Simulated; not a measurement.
# Optical absorption of ZnGeAs₂ by LDA, PBEsol and r²SCAN

ZnGeAs₂, tetragonal, space group I4̄2d (No. 122); a = 5.670 Å and c = 11.150 Å. The same cell was run with LDA, PBEsol and r²SCAN on 8 × 8 × 8 k-points with the bands interpolated in between, for independent particles. The plot shows ε₂ for a field along the optic axis.

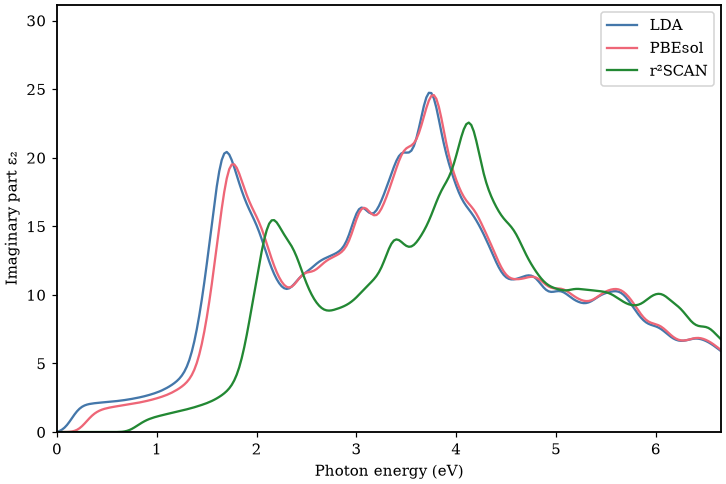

```
functional  smallest vertical gap (eV)  ε∞, field along the optic axis
       LDA                        0.13                           19.64
    PBEsol                        0.27                           17.70
    r²SCAN                        0.77                           13.28
```

r²SCAN opens the widest vertical gap, 0.77 eV, 0.64 eV more than LDA, and has the lowest ε∞. Local fields are left out. All of these functionals as a rule give too small a gap.

Values given without a source come from calculations.

Run times and hardware (SCF, optical response and bands, ZnGeAs2, 8 atoms, k-mesh 6×6×6, dense mesh 8×8×8), all on 4 threads of Intel Xeon 6975P-C (Granite Rapids), shared host:

| level | cutoff | wall time |
| --- | --- | --- |
| PBEsol | 420 eV | 99 s |
| LDA | 420 eV | 1.7 min |
| r2SCAN | 500 eV | 2.9 min |
